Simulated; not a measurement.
# Charge states of F_i in KAsF₆

An F interstitial, placed in a void with 4 neighbours (F_i) in KAsF₆ (R3̄), in a supercell of 64 atoms. The energies are PBEsol results of an electronic-structure code. Formation energies are given with chemical potentials of the pure elements. For F this is the F-rich limit, where the defect costs the least; other conditions shift all charge states alike. The solid line is the lowest formation energy, dotted lines continue each charge state, and the slope is the charge.

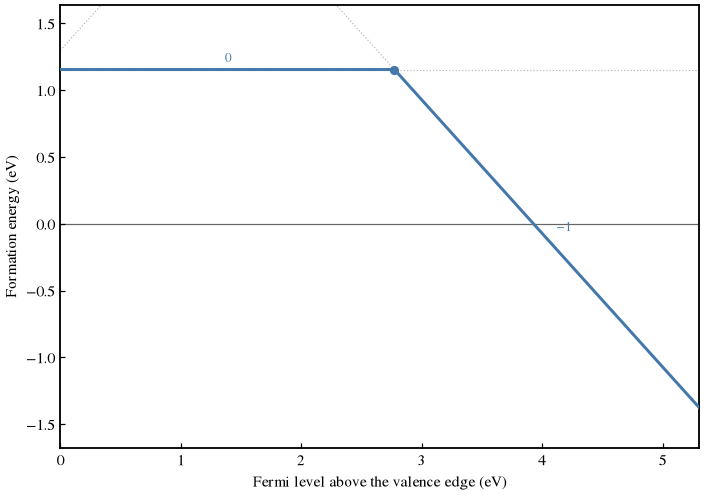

**Which charge state is the lowest with the Fermi level 4.2 eV above the valence edge, and what does the defect cost there?** −1, at −0.27 eV.

**Where is the level ε(0/−1)?** 2.77 eV above the valence edge, which is 2.53 eV below the conduction edge.

Where a line runs below zero the crystal would take up the defect until the Fermi level has moved. Charge states from +1 to −1 were run. Only this site was run; in some charge states another one may be lower. Charged states carry corrections for the periodic images and the potential's zero, of up to 0.67 eV. PBEsol gives a gap of 5.31 eV, probably less than the measured one, and it can misplace deep levels by an eV or more. Whether KAsF₆ takes this structure at room conditions isn't tested here.

Values given without a source come from calculations.

Measured cost of this study's runs, whether or not they are used above, all on 4 threads of Arm Neoverse V1, shared host:

| run | level | formula | atoms | charge | k-mesh | cutoff | runs | wall time |
| --- | --- | --- | --- | --- | --- | --- | --- | --- |
| relaxation of atoms | PBEsol | K8As8F49 | 65 | -1 | 1×1×1 | 420 eV | 1 | 6 min |
| relaxation of atoms | PBEsol, spin-polarised | K8As8F49 | 65 | 0 | 1×1×1 | 420 eV | 1 | 17 min |
| relaxation of atoms | PBEsol | K8As8F49 | 65 | +1 | 1×1×1 | 420 eV | 1 | 5.5 min |
| relaxation of atoms | PBEsol, spin-polarised | K8As8F49 | 65 | +1 | 1×1×1 | 420 eV | 1 | 11 min |
| relaxation of atoms and bands | PBEsol | KAsF6 | 8 | 0 | 2×2×2 | 420 eV | 1 | 4.2 s |
| SCF, from a saved state | PBEsol | K8As8F49 | 65 | -1 | 2×2×2 | 420 eV | 1 | 1.7 min |
| SCF, from a saved state | PBEsol, spin-polarised | K8As8F49 | 65 | 0 | 2×2×2 | 420 eV | 3 | 4.4 to 5 min each |
| SCF and fields at the nuclei, from a saved state | PBEsol, spin-polarised | K8As8F49 | 65 | 0 | 2×2×2 | 420 eV | 1 | 3.1 min |
| SCF, from a saved state | PBEsol | K8As8F49 | 65 | +1 | 2×2×2 | 420 eV | 1 | 1.9 min |
| SCF and fields at the nuclei, from a saved state | PBEsol, spin-polarised | K8As8F49 | 65 | +1 | 2×2×2 | 420 eV | 1 | 3.7 min |
| SCF and bands | PBEsol | KAsF6 | 8 | 0 | 4×4×4 | 420 eV | 1 | 4.5 s |
| place-levels (post-processing) | PBEsol | K8As8F49 | 65 | 0 | – | – | 1 | 0.5 s |

Each time is that of one step. Some steps read the files of earlier runs, which need not all be listed here.
